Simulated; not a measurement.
# Preparing Al2O3 (R-3c) as a host crystal, part 2 of 3

Aim: the runs on the perfect crystal Al2O3 (R-3c) that a defect calculation needs first.

Plane-wave PAW DFT, PBEsol; relaxation of the host's cell and atoms (the session's first sound run).

So far. Step 3 (Dielectric tensors of the host): The principal values of the electronic dielectric tensor are 3.26, 3.30 and 3.30. The principal values of the static dielectric tensor are 9.72, 9.72 and 11.81. The relaxed cell has a = 4.774, c = 13.015 Å (conventional setting).

## Step 4: Primitive cell on a dense mesh

A dense mesh gives the host's converged energy, against which the supercell's sampling is tested.

This step: plane-wave PAW DFT, PBEsol; single point of the host's primitive cell on a dense mesh.

Contents of dense/input.yaml:

```yaml
crystal:
  lattice:
    - [2.3869337137, 1.3780968221, 4.3382690299]
    - [-2.3869337137, 1.3780968221, 4.3382690299]
    - [0.0, -2.7561936443, 4.3382690299]
  atoms:
    - { symbol: Al, position: [0.6479208861, 0.6479208861, 0.6479208861] }
    - { symbol: Al, position: [0.8520791139, 0.8520791139, 0.8520791139] }
    - { symbol: Al, position: [0.1479208861, 0.1479208861, 0.1479208861] }
    - { symbol: Al, position: [0.3520791139, 0.3520791139, 0.3520791139] }
    - { symbol: O, position: [0.4441402346, 0.0558597654, 0.75] }
    - { symbol: O, position: [0.9441402346, 0.25, 0.5558597654] }
    - { symbol: O, position: [0.0558597654, 0.75, 0.4441402346] }
    - { symbol: O, position: [0.75, 0.4441402346, 0.0558597654] }
    - { symbol: O, position: [0.25, 0.5558597654, 0.9441402346] }
    - { symbol: O, position: [0.5558597654, 0.9441402346, 0.25] }
basis:
  ecutwfc: 420
  xc_grid: 2
hamiltonian:
  xc: pbesol
kpoints:
  mp_grid: { grid: [7, 7, 7] }
scf:
  occupations: { method: fermi_dirac, width: 0.01 }
  max_iter: 80
```

Started as:

```console
$ dft run input.yaml --threads 8 --pin off --max-ram 22609MiB --backend cpu --events-out ev --progress --plain --runs-dir out
```

Numbers of over 12 decimals in the logs are rounded to 6 here.

What it wrote:

```text
[...]
Crystal: 10 atoms, lattice volume = 85.622 Å³
Basis set: ecut = 420 eV, 1653 PW (Γ), exchange–correlation on 72×72×72 points (8 copies of the dense FFT grid, shifted against one another)
Bands: 34, of which v1, the nominal top of the filled ones, is band 24 counted from 1 (23 counted from 0)
Symmetry: 12 space group operations
[...]
k-points: 44 of 343
[...]
SCF iter   1: F=—  HF=-5478.899335 eV  |F-HF|=—  |Δ(HF+E_count)|=         —  Δρ=1.61e-2  dr2=1.69e-1  ethr=1.77e-3  ⟨swp⟩=7.5  Hψ=7992  notcnv=0  defer=1
[...]
SCF iter   6: F=-5478.848243 eV  HF=-5478.848243 eV  |F-HF|=3.71e-9  |Δ(HF+E_count)|=   5.96e-8  Δρ=3.21e-6  dr2=1.17e-8  ethr=2.08e-10  ⟨swp⟩=2.0  Hψ=2684  notcnv=0
SCF 1 converged in 6 iterations: F = -5478.848243 eV  dr2 = 1.17e-8
[...]
SCF converged after 6 iterations
Free energy (F): -5478.848243 eV
[...]
Internal energy: -5478.848243 eV  (E = F + TS)
E sigma→0 (E₀):  -5478.848243 eV
Fermi energy:    10.557597 eV
[...]
```

Run time: 1.2 s. Hardware: 8 threads of Arm Neoverse V2, shared host; peak memory 0.47 GiB; 6.2 s of CPU time.

## Step 5: Self-consistent run

This step: plane-wave PAW DFT, PBEsol; single point of the defect-free supercell, a test of its k-points.

System of this step: Al2O3 (R-3c). The cell holds 80 atoms: 32 Al and 48 O. Its edges and angles: a = 10.280 Å, b = 10.280 Å, c = 10.280 Å, α = 55.3°, β = 55.3°, γ = 55.3°.

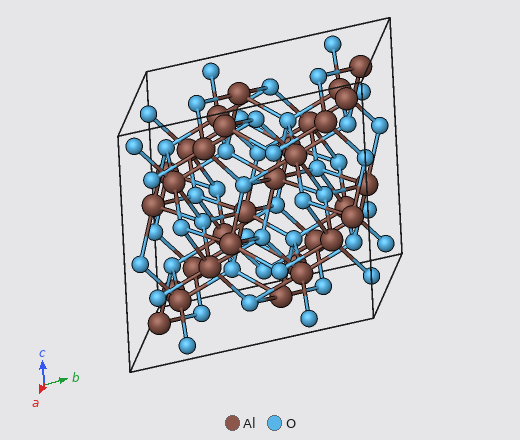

The cell of this step (aluminium brown, oxygen blue). Bonds to atoms that aren't drawn are left out.

Contents of pristine.sampling/input.yaml:

```yaml
crystal:
  lattice:
    - [4.7738674274, 2.7561936443, 8.6765380597]
    - [-4.7738674274, 2.7561936443, 8.6765380597]
    - [0.0, -5.5123872885, 8.6765380597]
  atoms:
    - { symbol: Al, position: [0.323960443, 0.323960443, 0.323960443] }
    - { symbol: Al, position: [0.426039557, 0.426039557, 0.426039557] }
    - { symbol: Al, position: [0.073960443, 0.073960443, 0.073960443] }
    - { symbol: Al, position: [0.176039557, 0.176039557, 0.176039557] }
    - { symbol: O, position: [0.2220701173, 0.0279298827, 0.375] }
    - { symbol: O, position: [0.4720701173, 0.125, 0.2779298827] }
    - { symbol: O, position: [0.0279298827, 0.375, 0.2220701173] }
    - { symbol: O, position: [0.375, 0.2220701173, 0.0279298827] }
    - { symbol: O, position: [0.125, 0.2779298827, 0.4720701173] }
    - { symbol: O, position: [0.2779298827, 0.4720701173, 0.125] }
    - { symbol: Al, position: [0.323960443, 0.323960443, 0.823960443] }
    - { symbol: Al, position: [0.426039557, 0.426039557, 0.926039557] }
    - { symbol: Al, position: [0.073960443, 0.073960443, 0.573960443] }
    - { symbol: Al, position: [0.176039557, 0.176039557, 0.676039557] }
    - { symbol: O, position: [0.2220701173, 0.0279298827, 0.875] }
    - { symbol: O, position: [0.4720701173, 0.125, 0.7779298827] }
    - { symbol: O, position: [0.0279298827, 0.375, 0.7220701173] }
    - { symbol: O, position: [0.375, 0.2220701173, 0.5279298827] }
    - { symbol: O, position: [0.125, 0.2779298827, 0.9720701173] }
    - { symbol: O, position: [0.2779298827, 0.4720701173, 0.625] }
    - { symbol: Al, position: [0.323960443, 0.823960443, 0.323960443] }
    - { symbol: Al, position: [0.426039557, 0.926039557, 0.426039557] }
    - { symbol: Al, position: [0.073960443, 0.573960443, 0.073960443] }
    - { symbol: Al, position: [0.176039557, 0.676039557, 0.176039557] }
    - { symbol: O, position: [0.2220701173, 0.5279298827, 0.375] }
    - { symbol: O, position: [0.4720701173, 0.625, 0.2779298827] }
    - { symbol: O, position: [0.0279298827, 0.875, 0.2220701173] }
    - { symbol: O, position: [0.375, 0.7220701173, 0.0279298827] }
    - { symbol: O, position: [0.125, 0.7779298827, 0.4720701173] }
    - { symbol: O, position: [0.2779298827, 0.9720701173, 0.125] }
    - { symbol: Al, position: [0.323960443, 0.823960443, 0.823960443] }
    - { symbol: Al, position: [0.426039557, 0.926039557, 0.926039557] }
    - { symbol: Al, position: [0.073960443, 0.573960443, 0.573960443] }
    - { symbol: Al, position: [0.176039557, 0.676039557, 0.676039557] }
    - { symbol: O, position: [0.2220701173, 0.5279298827, 0.875] }
    - { symbol: O, position: [0.4720701173, 0.625, 0.7779298827] }
    - { symbol: O, position: [0.0279298827, 0.875, 0.7220701173] }
    - { symbol: O, position: [0.375, 0.7220701173, 0.5279298827] }
    - { symbol: O, position: [0.125, 0.7779298827, 0.9720701173] }
    - { symbol: O, position: [0.2779298827, 0.9720701173, 0.625] }
    - { symbol: Al, position: [0.823960443, 0.323960443, 0.323960443] }
    - { symbol: Al, position: [0.926039557, 0.426039557, 0.426039557] }
    - { symbol: Al, position: [0.573960443, 0.073960443, 0.073960443] }
    - { symbol: Al, position: [0.676039557, 0.176039557, 0.176039557] }
    - { symbol: O, position: [0.7220701173, 0.0279298827, 0.375] }
    - { symbol: O, position: [0.9720701173, 0.125, 0.2779298827] }
    - { symbol: O, position: [0.5279298827, 0.375, 0.2220701173] }
    - { symbol: O, position: [0.875, 0.2220701173, 0.0279298827] }
    - { symbol: O, position: [0.625, 0.2779298827, 0.4720701173] }
    - { symbol: O, position: [0.7779298827, 0.4720701173, 0.125] }
    - { symbol: Al, position: [0.823960443, 0.323960443, 0.823960443] }
    - { symbol: Al, position: [0.926039557, 0.426039557, 0.926039557] }
    - { symbol: Al, position: [0.573960443, 0.073960443, 0.573960443] }
    - { symbol: Al, position: [0.676039557, 0.176039557, 0.676039557] }
    - { symbol: O, position: [0.7220701173, 0.0279298827, 0.875] }
    - { symbol: O, position: [0.9720701173, 0.125, 0.7779298827] }
    - { symbol: O, position: [0.5279298827, 0.375, 0.7220701173] }
    - { symbol: O, position: [0.875, 0.2220701173, 0.5279298827] }
    - { symbol: O, position: [0.625, 0.2779298827, 0.9720701173] }
    - { symbol: O, position: [0.7779298827, 0.4720701173, 0.625] }
    - { symbol: Al, position: [0.823960443, 0.823960443, 0.323960443] }
    - { symbol: Al, position: [0.926039557, 0.926039557, 0.426039557] }
    - { symbol: Al, position: [0.573960443, 0.573960443, 0.073960443] }
    - { symbol: Al, position: [0.676039557, 0.676039557, 0.176039557] }
    - { symbol: O, position: [0.7220701173, 0.5279298827, 0.375] }
    - { symbol: O, position: [0.9720701173, 0.625, 0.2779298827] }
    - { symbol: O, position: [0.5279298827, 0.875, 0.2220701173] }
    - { symbol: O, position: [0.875, 0.7220701173, 0.0279298827] }
    - { symbol: O, position: [0.625, 0.7779298827, 0.4720701173] }
    - { symbol: O, position: [0.7779298827, 0.9720701173, 0.125] }
    - { symbol: Al, position: [0.823960443, 0.823960443, 0.823960443] }
    - { symbol: Al, position: [0.926039557, 0.926039557, 0.926039557] }
    - { symbol: Al, position: [0.573960443, 0.573960443, 0.573960443] }
    - { symbol: Al, position: [0.676039557, 0.676039557, 0.676039557] }
    - { symbol: O, position: [0.7220701173, 0.5279298827, 0.875] }
    - { symbol: O, position: [0.9720701173, 0.625, 0.7779298827] }
    - { symbol: O, position: [0.5279298827, 0.875, 0.7220701173] }
    - { symbol: O, position: [0.875, 0.7220701173, 0.5279298827] }
    - { symbol: O, position: [0.625, 0.7779298827, 0.9720701173] }
    - { symbol: O, position: [0.7779298827, 0.9720701173, 0.625] }
basis:
  ecutwfc: 420
  xc_grid: 2
hamiltonian:
  xc: pbesol
kpoints:
  mp_grid: { grid: [1, 1, 1], shift: [0.25, 0.25, 0.25] }
scf:
  occupations: { method: fermi_dirac, width: 0.01 }
  max_iter: 80
```

What it wrote:

```text
[...]
Crystal: 80 atoms, lattice volume = 684.980 Å³
Basis set: ecut = 420 eV, 13367 PW (Γ), exchange–correlation on 144×144×144 points (8 copies of the dense FFT grid, shifted against one another)
Bands: 272, of which v1, the nominal top of the filled ones, is band 192 counted from 1 (191 counted from 0)
Symmetry: 96 space group operations
[...]
k-points: 1
[...]
SCF iter   1: F=—  HF=-43830.857762 eV  |F-HF|=—  |Δ(HF+E_count)|=         —  Δρ=1.57e-2  dr2=1.27e0  ethr=1.77e-3  ⟨swp⟩=7.0  Hψ=1299  notcnv=0  defer=13
[...]
SCF iter   6: F=-43830.467178 eV  HF=-43830.467178 eV  |F-HF|=1.68e-8  |Δ(HF+E_count)|=   5.20e-7  Δρ=5.30e-6  dr2=1.77e-7  ethr=1.78e-10  ⟨swp⟩=2.0  Hψ=418  notcnv=0
SCF 1 converged in 6 iterations: F = -43830.467178 eV  dr2 = 1.77e-7
[...]
SCF converged after 6 iterations
Free energy (F): -43830.467178 eV
[...]
Internal energy: -43830.467178 eV  (E = F + TS)
E sigma→0 (E₀):  -43830.467178 eV
Fermi energy:    10.686522 eV
[...]
```

Elapsed: 4.3 s, on 8 threads; peak memory 1.4 GiB.

Numbers from this step:

```
energy over dense mesh : 0.003985 eV/atom
```

## Step 6: Defect free supercell relaxed from its symmetric sites

This cell, the one that will hold the defects, is built from the relaxed host. Its coarser k-points can move the atoms a little, so it is relaxed from the symmetric sites, as the reference for the test of stability.

This step: plane-wave PAW DFT, PBEsol; relaxation of the defect-free supercell from its symmetric sites.

pristine.symmetric/input.yaml, as its differences from pristine.sampling/input.yaml of step 5:

```diff
@@ -96 +96,12 @@
   max_iter: 80
+output:
+  forces: true
+relax:
+  f_tol: 0.01
+  max_steps: 60
+  escape_saddle: false
+checkpoint:
+  write: "../pristine.symmetric.run"
+  compress: false
+  write_wavefunctions: false
+  write_every: 100000
```

What it wrote:

```text
[...]
Crystal: 80 atoms, lattice volume = 684.980 Å³
Basis set: ecut = 420 eV, 13367 PW (Γ), exchange–correlation on 144×144×144 points (8 copies of the dense FFT grid, shifted against one another)
Bands: 272, of which v1, the nominal top of the filled ones, is band 192 counted from 1 (191 counted from 0)
Symmetry: 96 space group operations
[...]
k-points: 1
[...]
SCF iter   1: F=—  HF=-43830.857762 eV  |F-HF|=—  |Δ(HF+E_count)|=         —  Δρ=1.57e-2  dr2=1.27e0  ethr=1.77e-3  ⟨swp⟩=7.0  Hψ=1299  notcnv=0  defer=13
[...]
SCF iter   6: F=-43830.467178 eV  HF=-43830.467178 eV  |F-HF|=1.86e-8  |Δ(HF+E_count)|=   5.18e-7  Δρ=5.24e-6  dr2=1.64e-7  ethr=4.99e-10  ⟨swp⟩=2.0  Hψ=692  notcnv=0
SCF 1 converged in 6 iterations: F = -43830.467178 eV  dr2 = 1.64e-7
[...]
relax step   1: F+E_penalty+E_count = -43830.46717765 eV  Δ(F+E_penalty+E_count) = +0.000e0 eV  max|allowed force component| = 9.058e-3 eV/Å  Δτ_max = 0.0000 Å  (6 SCF iters, dr2 threshold 2.50e-6 eV, accepted)
[...]
SCF iter   2: F=-43830.467178 eV  HF=-43830.467178 eV  |F-HF|=1.26e-8  |Δ(HF+E_count)|=   7.74e-5  Δρ=2.86e-6  dr2=6.83e-8  ethr=2.60e-11  ⟨swp⟩=2.0  Hψ=801  notcnv=0
SCF 2 converged in 2 iterations: F = -43830.467178 eV  dr2 = 6.83e-8
relax step   2: F+E_penalty+E_count = -43830.46717766 eV  Δ(F+E_penalty+E_count) = -1.135e-8 eV  max|allowed force component| = 9.061e-3 eV/Å  Δτ_max = 0.0000 Å  (2 SCF iters, accepted)
SCF converged after 2 iterations
Free energy (F): -43830.467178 eV
[...]
Internal energy: -43830.467178 eV  (E = F + TS)
E sigma→0 (E₀):  -43830.467178 eV
Fermi energy:    10.686504 eV
[...]
--- Forces (eV/Å), atoms counted from 1 ---
  atom   1  Al     0.00000000    -0.00000000    -0.00379128
  atom   2  Al     0.00000000     0.00000000     0.00379128
  atom   3  Al    -0.00000000    -0.00000000    -0.00379128
  atom   4  Al    -0.00000000     0.00000000     0.00379128
  atom   5  O     -0.00906056    -0.00000000    -0.00000000
  atom   6  O     -0.00453028    -0.00784668     0.00000000
  atom   7  O      0.00453028     0.00784668    -0.00000000
  atom   8  O      0.00453028    -0.00784668     0.00000000
  atom   9  O     -0.00453028     0.00784668    -0.00000000
  atom  10  O      0.00906056     0.00000000     0.00000000
  atom  11  Al     0.00000000    -0.00000000    -0.00379128
  atom  12  Al     0.00000000     0.00000000     0.00379128
  atom  13  Al    -0.00000000    -0.00000000    -0.00379128
  atom  14  Al    -0.00000000     0.00000000     0.00379128
  atom  15  O     -0.00906056    -0.00000000    -0.00000000
  atom  16  O     -0.00453028    -0.00784668     0.00000000
  atom  17  O      0.00453028     0.00784668    -0.00000000
  atom  18  O      0.00453028    -0.00784668     0.00000000
  atom  19  O     -0.00453028     0.00784668    -0.00000000
  atom  20  O      0.00906056     0.00000000     0.00000000
  atom  21  Al     0.00000000    -0.00000000    -0.00379128
  atom  22  Al     0.00000000     0.00000000     0.00379128
  atom  23  Al    -0.00000000    -0.00000000    -0.00379128
  atom  24  Al    -0.00000000     0.00000000     0.00379128
  atom  25  O     -0.00906056    -0.00000000    -0.00000000
  atom  26  O     -0.00453028    -0.00784668     0.00000000
  atom  27  O      0.00453028     0.00784668    -0.00000000
  atom  28  O      0.00453028    -0.00784668     0.00000000
  atom  29  O     -0.00453028     0.00784668    -0.00000000
  atom  30  O      0.00906056     0.00000000     0.00000000
  atom  31  Al     0.00000000    -0.00000000    -0.00379128
  atom  32  Al     0.00000000     0.00000000     0.00379128
  atom  33  Al    -0.00000000    -0.00000000    -0.00379128
  atom  34  Al    -0.00000000     0.00000000     0.00379128
  atom  35  O     -0.00906056    -0.00000000    -0.00000000
  atom  36  O     -0.00453028    -0.00784668     0.00000000
  atom  37  O      0.00453028     0.00784668    -0.00000000
  atom  38  O      0.00453028    -0.00784668     0.00000000
  atom  39  O     -0.00453028     0.00784668    -0.00000000
  atom  40  O      0.00906056     0.00000000     0.00000000
[...]
atom  69  O     -0.00453028     0.00784668    -0.00000000
  atom  70  O      0.00906056     0.00000000     0.00000000
  atom  71  Al     0.00000000    -0.00000000    -0.00379128
  atom  72  Al     0.00000000     0.00000000     0.00379128
  atom  73  Al    -0.00000000    -0.00000000    -0.00379128
  atom  74  Al    -0.00000000     0.00000000     0.00379128
  atom  75  O     -0.00906056    -0.00000000    -0.00000000
  atom  76  O     -0.00453028    -0.00784668     0.00000000
  atom  77  O      0.00453028     0.00784668    -0.00000000
  atom  78  O      0.00453028    -0.00784668     0.00000000
  atom  79  O     -0.00453028     0.00784668    -0.00000000
  atom  80  O      0.00906056     0.00000000     0.00000000
  max |Σ_I F_I| component: 6.94e-17 eV/Å
--- Relaxed structure (2 steps of the walk, 2 accepted, 0 SCFs on fresh bases) ---
  F+E_penalty+E_count = -43830.46717766 eV   max|allowed force component| = 9.061e-3 eV/Å
  atoms:
    - { symbol: Al, position: [0.323960443, 0.323960443, 0.323960] }
    - { symbol: Al, position: [0.426039557, 0.426039557, 0.426040] }
    - { symbol: Al, position: [0.073960443, 0.073960443, 0.073960] }
    - { symbol: Al, position: [0.176040, 0.176040, 0.176040] }
    - { symbol: O, position: [0.2220701173, 0.027930, 0.375000] }
    - { symbol: O, position: [0.472070, 0.125, 0.277930] }
    - { symbol: O, position: [0.027930, 0.375, 0.222070] }
    - { symbol: O, position: [0.375, 0.222070, 0.027930] }
    - { symbol: O, position: [0.125, 0.277930, 0.472070] }
    - { symbol: O, position: [0.277930, 0.472070, 0.125] }
    - { symbol: Al, position: [0.323960, 0.323960, 0.823960443] }
    - { symbol: Al, position: [0.426040, 0.426040, 0.926040] }
    - { symbol: Al, position: [0.073960, 0.073960, 0.573960443] }
    - { symbol: Al, position: [0.176039557, 0.176039557, 0.676039557] }
    - { symbol: O, position: [0.222070, 0.027930, 0.875] }
    - { symbol: O, position: [0.472070, 0.125, 0.7779298827] }
    - { symbol: O, position: [0.027930, 0.375000, 0.722070] }
    - { symbol: O, position: [0.375000, 0.222070, 0.527930] }
    - { symbol: O, position: [0.125000, 0.277930, 0.972070] }
    - { symbol: O, position: [0.277930, 0.472070, 0.625] }
    - { symbol: Al, position: [0.323960, 0.823960443, 0.323960] }
    - { symbol: Al, position: [0.426039557, 0.926039557, 0.426040] }
    - { symbol: Al, position: [0.073960, 0.573960443, 0.073960] }
    - { symbol: Al, position: [0.176039557, 0.676039557, 0.176040] }
    - { symbol: O, position: [0.222070, 0.5279298827, 0.375000] }
    - { symbol: O, position: [0.472070, 0.625, 0.277930] }
    - { symbol: O, position: [0.027930, 0.875000, 0.222070] }
    - { symbol: O, position: [0.375, 0.7220701173, 0.027930] }
    - { symbol: O, position: [0.125000, 0.777930, 0.472070] }
    - { symbol: O, position: [0.2779298827, 0.972070, 0.125] }
    - { symbol: Al, position: [0.323960, 0.823960443, 0.823960443] }
    - { symbol: Al, position: [0.426040, 0.926040, 0.926040] }
    - { symbol: Al, position: [0.073960, 0.573960443, 0.573960443] }
    - { symbol: Al, position: [0.176040, 0.676040, 0.676040] }
    - { symbol: O, position: [0.222070, 0.5279298827, 0.875] }
    - { symbol: O, position: [0.4720701173, 0.625, 0.7779298827] }
    - { symbol: O, position: [0.027930, 0.875000, 0.722070] }
    - { symbol: O, position: [0.375, 0.7220701173, 0.527930] }
    - { symbol: O, position: [0.125000, 0.777930, 0.972070] }
    - { symbol: O, position: [0.277930, 0.972070, 0.625] }
    - { symbol: Al, position: [0.823960443, 0.323960, 0.323960] }
    - { symbol: Al, position: [0.926039557, 0.426039557, 0.426040] }
    - { symbol: Al, position: [0.573960443, 0.073960, 0.073960] }
    - { symbol: Al, position: [0.676039557, 0.176039557, 0.176040] }
    - { symbol: O, position: [0.7220701173, 0.027930, 0.375000] }
    - { symbol: O, position: [0.972070, 0.125000, 0.2779298827] }
    - { symbol: O, position: [0.5279298827, 0.375, 0.222070] }
    - { symbol: O, position: [0.875000, 0.222070, 0.027930] }
    - { symbol: O, position: [0.625, 0.277930, 0.472070] }
    - { symbol: O, position: [0.777930, 0.472070, 0.125] }
    - { symbol: Al, position: [0.823960443, 0.323960, 0.823960443] }
    - { symbol: Al, position: [0.926040, 0.426040, 0.926040] }
    - { symbol: Al, position: [0.573960443, 0.073960, 0.573960443] }
    - { symbol: Al, position: [0.676040, 0.176040, 0.676040] }
    - { symbol: O, position: [0.7220701173, 0.027930, 0.875000] }
    - { symbol: O, position: [0.9720701173, 0.125000, 0.777930] }
    - { symbol: O, position: [0.5279298827, 0.375, 0.722070] }
    - { symbol: O, position: [0.875000, 0.222070, 0.5279298827] }
    - { symbol: O, position: [0.625, 0.277930, 0.972070] }
    - { symbol: O, position: [0.7779298827, 0.472070, 0.625000] }
    - { symbol: Al, position: [0.823960443, 0.823960443, 0.323960] }
    - { symbol: Al, position: [0.926039557, 0.926039557, 0.426040] }
    - { symbol: Al, position: [0.573960, 0.573960, 0.073960] }
    - { symbol: Al, position: [0.676039557, 0.676039557, 0.176040] }
    - { symbol: O, position: [0.7220701173, 0.5279298827, 0.375000] }
    - { symbol: O, position: [0.9720701173, 0.625, 0.2779298827] }
    - { symbol: O, position: [0.5279298827, 0.875000, 0.222070] }
    - { symbol: O, position: [0.875000, 0.722070, 0.027930] }
    - { symbol: O, position: [0.625000, 0.777930, 0.472070] }
    - { symbol: O, position: [0.777930, 0.972070, 0.125000] }
    - { symbol: Al, position: [0.823960443, 0.823960443, 0.823960] }
    - { symbol: Al, position: [0.926039557, 0.926039557, 0.926040] }
    - { symbol: Al, position: [0.573960443, 0.573960443, 0.573960443] }
    - { symbol: Al, position: [0.676039557, 0.676039557, 0.676040] }
    - { symbol: O, position: [0.722070, 0.527930, 0.875] }
    - { symbol: O, position: [0.9720701173, 0.625, 0.777930] }
    - { symbol: O, position: [0.5279298827, 0.875000, 0.722070] }
    - { symbol: O, position: [0.875000, 0.722070, 0.527930] }
    - { symbol: O, position: [0.625000, 0.777930, 0.972070] }
    - { symbol: O, position: [0.777930, 0.972070, 0.625000] }
```

It took 7.6 s on 8 threads; peak memory 1.4 GiB.

Hardly anything moved in the relaxation; the energy changed by under 0.2 meV an atom.

(Continued in part 3 of 3.)

[Logs are printed without paths, hosts, clocks, repeated set-up lines and the standing remarks that a program may print on its own settings, such as how far it seeks lower states.]

[Hosts, paths, dates, database ids (printed as entryN), source tags and the programs' standing remarks are cut or masked in the printed files.]

[Runs of the host that timed out are not shown.]

[For some hosts the program warned that the k-mesh of the response run may be too coarse for force constants and the static dielectric constant; such warnings are not always shown.]
